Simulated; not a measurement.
Single-point calculation, with input and output: LiVCuO$_{4}$

- system: LiVCuO$_{4}$ (Imma, 14 atoms in the cell)
- method: DFT r2SCAN, scalar-relativistic, plane waves, PAW, spin-polarised

The structure derives from an entry of the Crystallography Open Database. Figures and captions count atoms from 1; the log counts them from 0 in places.

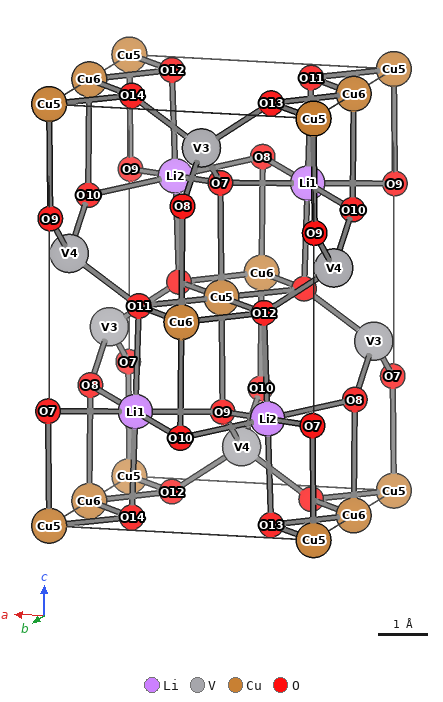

Figure 1. The input geometry (ball-and-stick view of the cell 2 times as large as that of the calculation, set on its symmetry axes, seen at an oblique angle; atoms are numbered from 1 in the order of the input).

Input:
```yaml
crystal:
  lattice:
    - [-2.8192961322, 2.870558639, 4.3830597143]
    - [2.8192961322, -2.870558639, 4.3830597143]
    - [2.8192961322, 2.870558639, -4.3830597143]
  atoms:
    - { symbol: Li, position: [0.0, 0.0, 0.5] }
    - { symbol: Li, position: [0.0, 0.5, 0.0] }
    - { symbol: V, position: [0.6337258348, 0.3837258348, 0.25], spin: 0.05 }
    - { symbol: V, position: [0.3662741652, 0.6162741652, 0.75], spin: 0.05 }
    - { symbol: Cu, position: [0.0, 0.0, 0.0], spin: 0.74 }
    - { symbol: Cu, position: [0.5, 0.0, 0.5], spin: 0.74 }
    - { symbol: O, position: [0.2870426328, 0.2731965491, 0.0138460837] }
    - { symbol: O, position: [0.7593504654, 0.2731965491, 0.4861539163] }
    - { symbol: O, position: [0.7129573672, 0.7268034509, 0.9861539163] }
    - { symbol: O, position: [0.2406495346, 0.7268034509, 0.5138460837] }
    - { symbol: O, position: [0.250872858, 0.2373917317, 0.4865188737] }
    - { symbol: O, position: [0.250872858, 0.7643539844, 0.0134811263] }
    - { symbol: O, position: [0.749127142, 0.2356460156, 0.9865188737] }
    - { symbol: O, position: [0.749127142, 0.7626082683, 0.5134811263] }
basis:
  ecutwfc: 500
  ecutrho_ratio: 4
kpoints:
  mp_grid: { grid: [6, 6, 6] }
  band_path: { path: [VBM, CBM], npoints: 2 }
hamiltonian:
  xc: r2scan
scf:
  occupations: { method: gaussian, width: 0.05 }
output:
  forces: true
  stress: true
  eigenvalues: true
  populations: true
magnetization:
  spin_polarized: true
checkpoint:
  read: start.run
  write: ck
  compress: false
  write_wavefunctions: false
  write_every: 100000
```

Launch command:
```bash
dft run input.yaml --threads 8 --pin off --max-ram 22528MiB --backend cpu --events-out ev --progress --plain --runs-dir out
```

The program's output:
```
Engine: dft, x86_64-unknown-linux-gnu
Pseudopotentials: kind: paw
Pseudopotential: Li, paw, valence charge 3, recommended cutoff 500 eV (meta_gga), Li.paw
Pseudopotential: V, paw, valence charge 13, recommended cutoff 500 eV (meta_gga), V.paw
Pseudopotential: Cu, paw, valence charge 19, recommended cutoff 500 eV (meta_gga), Cu.paw
Pseudopotential: O, paw, valence charge 6, recommended cutoff 500 eV (meta_gga), O.paw
Functional definition: r2SCAN
  parameter k0 = 0.174
  parameter k1 = 0.065
  parameter a1 = 4.9479
  exchange = r2scan_x(k0 = k0, k1 = k1, a1 = a1)
  correlation = r2scan_c
Crystal: 14 atoms, lattice volume = 141.888 Å³
Basis set: ecut = 500 eV, 3595 PW (Γ), exchange–correlation on 180×180×180 points (64 copies of the dense FFT grid, shifted against one another)
Bands: 74, of which v1, the nominal top of the filled ones, is band 59 counted from 1 (58 counted from 0)
Symmetry: 8 space group operations
Space group: Imma (ITA 74), of the structure as read, at distance tolerance 5.2e-5 Å
Magnetic group: BNS 74.554 (UNI 652), of the structure as read, at distance tolerance 5.2e-5 Å
k-points: 46 of 216
Non-local potential: Li, projectors of the file, l = 0: 3, l = 1: 2, l = 2: 1
Non-local potential: V, projectors of the file, l = 0: 3, l = 1: 2, l = 2: 3, l = 3: 1
Non-local potential: Cu, projectors of the file, l = 0: 3, l = 1: 2, l = 2: 3, l = 3: 1
Non-local potential: O, projectors of the file, l = 0: 2, l = 1: 2, l = 2: 1
PAW form: soft (Blöchl's): semilocal exchange-correlation on the pseudo side does not see the compensation charge
PAW frozen core: V, regenerated for the run's functional (the file was generated under x = pbe(κ = 0.804, μ = 0.2195149727645171), c = pbe(β = 0.06672455060314922))
PAW frozen core: Cu, regenerated for the run's functional (the file was generated under x = pbe(κ = 0.804, μ = 0.2195149727645171), c = pbe(β = 0.06672455060314922))
PAW frozen core: O, regenerated for the run's functional (the file was generated under x = pbe(κ = 0.804, μ = 0.2195149727645171), c = pbe(β = 0.06672455060314922))
PAW one-centre angular grid: Li, 302 points (default); XC on 327 of its mesh's 2665 points in the sphere
PAW one-centre angular grid: V, 590 points (default); XC on 160 Gauss nodes
PAW one-centre angular grid: Cu, 590 points (default); XC on 160 Gauss nodes
PAW one-centre angular grid: O, 302 points (default); XC on 160 Gauss nodes
Initial density: read from a saved state, or passed on in memory by an earlier SCF of this step, an earlier step, the calling program or the single point that the run made first
Stability of the state it starts from, as read at its close in the collinear treatment: not read, because the mixer in use, unlike msr1, does not test its closes by its own steps (another_mixer); its run was given moments
Starting moments: Σ|m| = 1.58 μB on 4 of 14 sites; this step starts from the density that it was given
Initial wavefunctions: pseudopotential atomic-orbital guess
Functional: x = r2scan, c = r2scan; τ floored in thin density (d = 2e-4 eV/Å³)
iter 1 solved again at ethr=1.11e-7 eV; its pass at ethr=3.10e-3 eV (dr2=1.31e-4 eV) is discarded
SCF iter   1: F=—  HF=-24063.149922 eV  |F-HF|=—  |Δ(HF+E_count)|=         —  Δρ=3.07e-7 (↑3.07e-7 ↓2.14e-7)  dr2=2.48e-10  dr2_τ=8.68e-12  dr2_m=1.17e-11  M=2.000 μB ∫|m|=2.198 μB  β_m=1.20  ethr=1.11e-7  ⟨swp⟩=3.0  Hψ=41668  notcnv=0
eigensolver tolerance schedule: the retry pair's looser diagonalisation over-reported the residual by 528476.87 of it (diagonalisation noise at an unbounded share of the residual, at the tolerance the schedule requests for it); recorded, not acted on — ethr = c·dr2/N_el stays at c = 1.0e-1
preconditioner: auto → Resta (q_TF=auto, 2.646 Å⁻¹)  ε∞=7.4  [insulator: Δε(μ)=0.857 eV  Ē_g=11.146 eV  σ=0.050 eV  W_gap=1.00  n_scr=54 (ndim 8)  ℏωp=28.2 eV  f_vac=0.004  D(μ)=0.00/eV (n_scr^D=0)  ε∞_Penn≈7.4]
spin=Collinear: Resta preconditioning applied to the charge; magnetization (m = ρ↑ − ρ↓) channel mixes plain (no charge-response kernel on spin).
SCF iter   2: F=—  HF=-24063.150066 eV  |F-HF|=—  |Δ(HF+E_count)|=   1.43e-4  Δρ=2.37e-7 (↑2.37e-7 ↓1.92e-7)  dr2=1.75e-10  dr2_τ=1.31e-11  dr2_m=1.74e-11  M=2.000 μB ∫|m|=2.198 μB  β_m=1.20  ethr=1.00e-12  ⟨swp⟩=6.9  Hψ=24881  notcnv=0  κ⁻¹=1.0e0(r=1)
SCF iter   3: F=-24063.150066 eV  HF=-24063.150066 eV  |F-HF|=1.46e-11  |Δ(HF+E_count)|=  7.28e-12  Δρ=1.21e-7 (↑1.21e-7 ↓8.46e-8)  dr2=3.59e-11  dr2_τ=2.07e-12  dr2_m=3.03e-12  M=2.000 μB ∫|m|=2.198 μB  ethr=1.00e-12  ⟨swp⟩=1.0  Hψ=13984  notcnv=0
SCF 1 converged in 3 iterations: F = -24063.150066 eV  dr2 = 3.59e-11
  greatest PAW one-centre occupation: 1.000 electrons in one spin orbital (limit 2), on the Cu atom at site 5 (counted from 0), in its partial waves of l = 0
this state was not tested for a lower state beside it, because the mixer in use, unlike msr1, does not test its closes by its own steps (another_mixer; see scf.mixing.algorithm and scf.lower_state_search)
NSCF: frozen V_eff on 46 k-points
NSCF: frozen V_eff on 46 k-points
NSCF: frozen V_eff on 46 k-points
NSCF: frozen V_eff on 46 k-points
NSCF: frozen V_eff on 22 k-points
NSCF: frozen V_eff on 4 k-points
NSCF: frozen V_eff on 10 k-points
NSCF: frozen V_eff on 10 k-points
NSCF: frozen V_eff on 4 k-points
NSCF: frozen V_eff on 10 k-points
NSCF: frozen V_eff on 3 k-points
NSCF: frozen V_eff on 3 k-points
SCF converged after 3 iterations
Magnetization: 2.0000 μB (60.0000 up, 58.0000 down)
Absolute magnetization: 2.1787 μB (∫|ρ↑−ρ↓|, with the PAW one-centre terms)
Spin contamination: 0.0068 ħ² per cell (⟨S²⟩ above its minimum at these occupations)
Per-site moments (μB) at R_I (Å): [(9.267132628965599e-5, 0.8576616495524555), (9.267132628889549e-5, 0.8576616495524557), (0.008444521428284509, 0.6873977437471231), (0.008444521428284432, 0.6873977437471231), (0.6743962602273916, 0.8081909406774709), (0.6743962602273914, 0.8081909406774708), (0.017537063788018326, 0.6873977437471234), (0.01753706378801825, 0.6873977437471231), (0.017537063788018475, 0.6873977437471234), (0.01753706378801837, 0.6873977437471231), (0.1254793499333135, 0.7414189013847372), (0.1254793499333137, 0.7414189013847371), (0.12547934993331353, 0.7414189013847371), (0.1254793499333136, 0.7414189013847371)]
Free energy (F): -24063.150066 eV
Harris-Foulkes:  -24063.150066 eV  (|F-HF|=1.46e-11)
Internal energy: -24063.150066 eV  (E = F + TS)
E sigma→0 (E₀):  -24063.150066 eV
Fermi energy:    8.393566 eV
--- Per-component energies (eV) ---
  E_band       = -1849.518990
  E_kinetic    = 2716.830656
  E_local      = -16462.462403  (includes V_loc(G=0)·N_el)
  E_nonlocal   = 999.397910
  E_hartree    = 6990.371440
  E_xc         = -1027.133927
  E_vxc        = -1490.775946  (∫ρ·V_xc dr)
  E_paw        = -6908.425073  (= ΣΔE_a)
  E_vpaw       = -1692.142751  (= ΣTr[D̂ρ^β])
  E_aug_tail   = 0.008436  (compensation charges beyond the density's cutoff)
  E_vtau       = 98.882430  (kinetic-family band-sum trace: ∫τ·v_τ [+ j·A + Jᵃ·Aᵃ] dr)
  E_ewald      = -10370.347800
  E_core_change = -1.389305  (= ΣΔE_core)
  E_smearing   = -0.000000  (= −TS)
  E_closure    = -0.000000  (closes the sum)
  Σ components = -24063.150066   (vs F -24063.150066, Δ=0.00e0)
--- Forces (eV/Å), atoms counted from 1 ---
  atom   1  Li     0.00000000    -0.00000000    -0.00000000
  atom   2  Li     0.00000000     0.00000000     0.00000000
  atom   3  V      0.00000000     0.00000000     0.00490606
  atom   4  V     -0.00000000    -0.00000000    -0.00490606
  atom   5  Cu     0.00000000     0.00000000     0.00000000
  atom   6  Cu     0.00000000    -0.00000000     0.00000000
  atom   7  O      0.00000000    -0.00389798    -0.00172324
  atom   8  O     -0.00000000     0.00389798    -0.00172324
  atom   9  O     -0.00000000     0.00389798     0.00172324
  atom  10  O      0.00000000    -0.00389798     0.00172324
  atom  11  O      0.00434046    -0.00000000     0.00430057
  atom  12  O     -0.00434046    -0.00000000     0.00430057
  atom  13  O      0.00434046     0.00000000    -0.00430057
  atom  14  O     -0.00434046     0.00000000    -0.00430057
  max |Σ_I F_I| component: 3.90e-18 eV/Å
--- Stress (GPa, compression-positive) ---
       -0.083744       0.000000       0.000000
        0.000000      -0.058730      -0.000000
        0.000000      -0.000000      -0.070186
  P = ⅓ Tr σ = -0.0709 GPa (-0.709 kbar)
--- Band table (eV; the first three rows and the last of 92) ---
  k-point 0 ↑: bands = ["-108.9588", "-108.9580", "-65.2451", "-65.2314", "-65.1948", "-65.1931", "-63.8316", "-63.8306", "-59.5241", "-59.5221", "-37.1996", "-37.1824", "-32.4079", "-32.3966", "-32.3296", "-32.3196", "-32.2535", "-32.2495", "-12.0303", "-11.2376", "-11.1162", "-10.9188", "-10.4833", "-10.3864", "-10.3412", "-9.9989", "1.3123", "1.4902", "2.0586", "2.0975", "2.1741", "2.2435", "2.5222", "2.5848", "2.8849", "3.2635", "3.6216", "3.6865", "3.7072", "3.7096", "4.5020", "4.8318", "4.9198", "4.9534", "5.1966", "5.2188", "5.3243", "5.3519", "5.4110", "5.5080", "5.5451", "5.6637", "5.9611", "6.0163", "6.1077", "6.3493", "6.3859", "7.1736", "7.4874", "7.6313", "10.2293", "10.2883", "10.6863", "11.0202", "11.7631", "11.9489", "12.1146", "12.1861", "12.5602", "12.9634", "13.1018", "17.0262", "17.0855", "17.3296"]
  k-point 1 ↑: bands = ["-108.9587", "-108.9581", "-65.2442", "-65.2323", "-65.1947", "-65.1932", "-63.8316", "-63.8307", "-59.5240", "-59.5222", "-37.1985", "-37.1836", "-32.4073", "-32.3975", "-32.3288", "-32.3202", "-32.2532", "-32.2497", "-11.9399", "-11.2591", "-11.1543", "-10.9574", "-10.4654", "-10.3699", "-10.3475", "-10.0482", "1.3853", "1.5930", "1.9391", "2.1796", "2.1826", "2.3488", "2.5600", "2.6183", "2.9473", "3.2233", "3.6184", "3.7108", "3.7933", "3.8627", "4.4363", "4.5816", "4.7336", "4.9070", "4.9209", "5.1714", "5.2113", "5.3684", "5.4999", "5.5624", "5.6715", "5.8282", "5.8438", "5.9592", "6.2129", "6.3511", "6.5254", "7.0774", "7.3892", "7.4816", "10.2974", "10.3624", "10.6952", "10.9118", "11.5967", "11.8754", "11.8909", "12.1820", "12.5793", "12.8242", "13.6702", "16.9406", "17.1412", "17.4106"]
  k-point 2 ↑: bands = ["-108.9586", "-108.9582", "-65.2417", "-65.2349", "-65.1944", "-65.1935", "-63.8314", "-63.8309", "-59.5236", "-59.5226", "-37.1954", "-37.1868", "-32.4054", "-32.3998", "-32.3269", "-32.3219", "-32.2524", "-32.2505", "-11.7008", "-11.3045", "-11.2238", "-11.0899", "-10.4318", "-10.3667", "-10.3247", "-10.1581", "1.5593", "1.8059", "1.8847", "2.0217", "2.1398", "2.6450", "2.6895", "2.8219", "3.1578", "3.4047", "3.5278", "3.5706", "3.9058", "4.0345", "4.0591", "4.1567", "4.7128", "4.7205", "4.9851", "5.0195", "5.1246", "5.3867", "5.4617", "5.6214", "5.6565", "5.7473", "5.9028", "6.0658", "6.2051", "6.4173", "6.6624", "6.8627", "7.1299", "7.2240", "10.3453", "10.5997", "10.6129", "10.8096", "11.3371", "11.5792", "11.8563", "12.0734", "12.5317", "12.5677", "14.8823", "16.7503", "17.3362", "17.9169"]
  k-point 45 ↓: bands = ["-107.6843", "-107.6834", "-63.6257", "-63.6104", "-63.5731", "-63.5713", "-63.4181", "-63.4170", "-59.5066", "-59.5060", "-37.1996", "-37.1824", "-32.3945", "-32.3781", "-32.3099", "-32.3099", "-32.2345", "-32.2241", "-11.5739", "-10.9868", "-10.8239", "-10.6432", "-10.6147", "-10.3441", "-10.3427", "-9.9609", "1.5378", "1.7419", "2.3981", "2.8371", "2.9752", "3.0423", "3.1130", "3.2497", "3.2522", "3.3469", "3.8528", "3.8903", "4.0829", "4.1442", "4.2529", "4.4619", "4.5619", "4.6565", "5.3194", "5.3833", "5.5863", "5.6526", "5.7394", "5.8472", "6.0032", "6.1262", "6.1583", "6.1649", "6.3970", "7.0029", "7.1619", "7.4583", "8.9964", "9.0759", "10.4302", "10.4885", "10.8990", "11.2527", "11.5065", "11.6034", "11.7153", "11.8408", "12.3568", "12.8879", "15.4570", "16.7942", "17.8641", "18.5668"]
--- Löwdin populations: 14 sites ---
  site symbol       q [e]    m [muB]
     0     Li      2.2804    -0.0008
     1     Li      2.2804    -0.0008
     2      V     11.5747     0.0117
     3      V     11.5747     0.0117
     4     Cu     17.7444     0.6074
     5     Cu     17.7444     0.6074
     6      O      6.7190     0.0241
     7      O      6.7190     0.0241
     8      O      6.7190     0.0241
     9      O      6.7190     0.0241
    10      O      6.8464     0.1632
    11      O      6.8464     0.1632
    12      O      6.8464     0.1632
    13      O      6.8464     0.1632
  spilling = 0.004569 (of n_electrons = 118.000000)
```

File populations.tsv:
```
# site	symbol	l	j	q_up	q_dn
# orbitals = lowdin
# n_electrons = 118.000000
# spilling = 0.004569
0	Li	0_1S	-	0.984095	0.984059
0	Li	0_2S	-	0.155712	0.156571
1	Li	0_1S	-	0.984095	0.984059
1	Li	0_2S	-	0.155712	0.156571
2	V	0_3S	-	0.992813	0.992644
2	V	0_4S	-	0.172824	0.173166
2	V	1_3P	-	2.983924	2.982957
2	V	2_3D	-	1.643638	1.632741
3	V	0_3S	-	0.992813	0.992644
3	V	0_4S	-	0.172824	0.173166
3	V	1_3P	-	2.983924	2.982957
3	V	2_3D	-	1.643638	1.632741
4	Cu	0_3S	-	0.997728	0.997768
4	Cu	0_4S	-	0.234774	0.246214
4	Cu	1_3P	-	2.998866	2.998920
4	Cu	2_3D	-	4.944539	4.325587
5	Cu	0_3S	-	0.997728	0.997768
5	Cu	0_4S	-	0.234774	0.246214
5	Cu	1_3P	-	2.998866	2.998920
5	Cu	2_3D	-	4.944539	4.325587
6	O	0_2S	-	0.908263	0.908471
6	O	1_2P	-	2.463272	2.439008
7	O	0_2S	-	0.908263	0.908471
7	O	1_2P	-	2.463272	2.439008
8	O	0_2S	-	0.908263	0.908471
8	O	1_2P	-	2.463272	2.439008
9	O	0_2S	-	0.908263	0.908471
9	O	1_2P	-	2.463272	2.439008
10	O	0_2S	-	0.909439	0.891877
10	O	1_2P	-	2.595356	2.449761
11	O	0_2S	-	0.909439	0.891877
11	O	1_2P	-	2.595356	2.449761
12	O	0_2S	-	0.909439	0.891877
12	O	1_2P	-	2.595356	2.449761
13	O	0_2S	-	0.909439	0.891877
13	O	1_2P	-	2.595356	2.449761
```

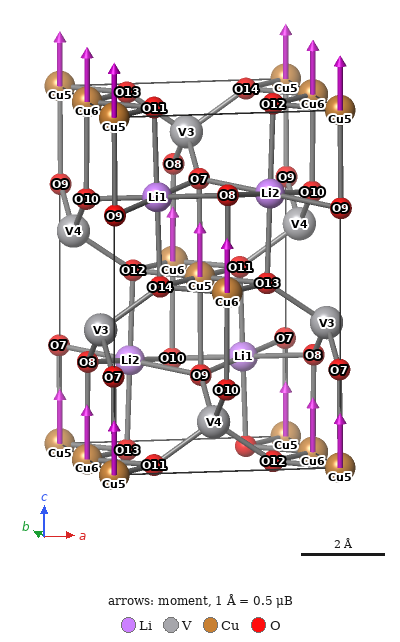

Figure 2. Magnetic moments of the sites as pink arrows (ball-and-stick view of the cell 2 times as large as that of the calculation, set on its symmetry axes, seen slightly off an axis; atoms are numbered from 1 in the order of the input); small moments hardly show. The run is collinear, so the axis drawn is arbitrary. Site moments: Cu5, Cu6 (0.67 μB); O11, O12, O13, O14 (0.13 μB). They are counted near the atoms and needn't add up to the moment of the cell.

Results in brief:

```csv
quantity,value
outcome,converged
space group (tolerance 0.01 Å),Imma (74)
electrons treated,118
free energy,−24063.1501 eV
Fermi energy,8.394 eV
gap on the k-point mesh,0.86 eV
gap on the band path,0.85 eV
net moment of the cell,2.00 μB
integrated absolute moment,2.18 μB
pressure,−0.07 GPa
largest force (length of the vector),0.006 eV/Å
hardware,"8 threads of Intel Xeon (Sapphire Rapids), 64 GiB of memory available, shared host"
wall time,28 s (CPU time 3.4 min)
peak memory,1.9 GiB
```

Notes:

Warnings of the run: the state was not tested for a lower one. Semilocal DFT without U tends to delocalise the d electrons of such compounds and to underestimate the gap.
